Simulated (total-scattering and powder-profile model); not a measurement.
# Distances between atoms in EuF₂: the function G(r)

EuF₂ in the cubic space group Fm3̄m; a = 5.796 Å. The reduced pair distribution function G(r) below was computed from this structure for neutrons, with data up to Q = 25 Å⁻¹.

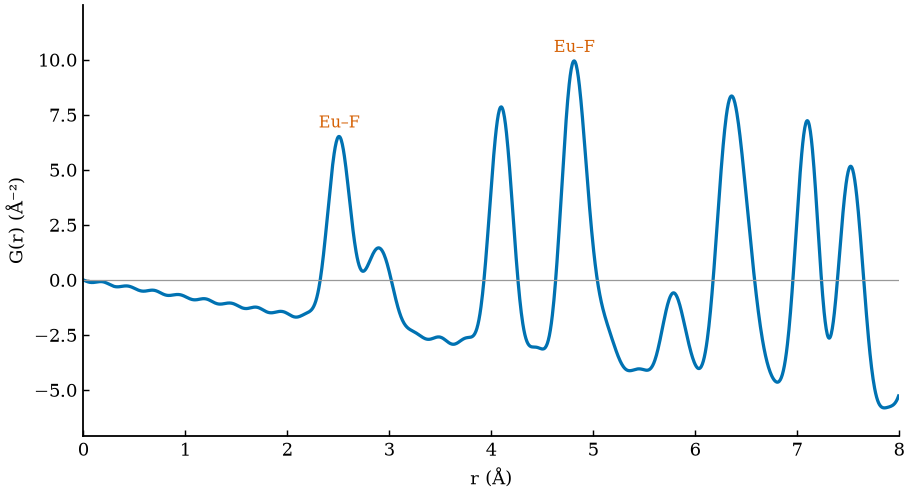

The first peak, at 2.51 Å, comes from Eu–F pairs: in the structure Eu has eight F neighbours at 2.51 Å. Next come F–F pairs at 2.90 Å. Below the first distance there are no pairs, so G(r) falls along −4πρ₀r, here with ρ₀ = 0.062 atoms/Å³; the ripples on that line and between the peaks come from the cut at Q = 25 Å⁻¹.

| pair | distance (Å) | neighbours per first atom |
| --- | --- | --- |
| Eu–F | 2.51 | 8 |
| F–F | 2.90 | 6 |
| Eu–Eu | 4.10 | 12 |
| F–F | 4.10 | 12 |
| Eu–F | 4.81 | 24 |
| F–F | 5.02 | 8 |
| Eu–Eu | 5.80 | 6 |
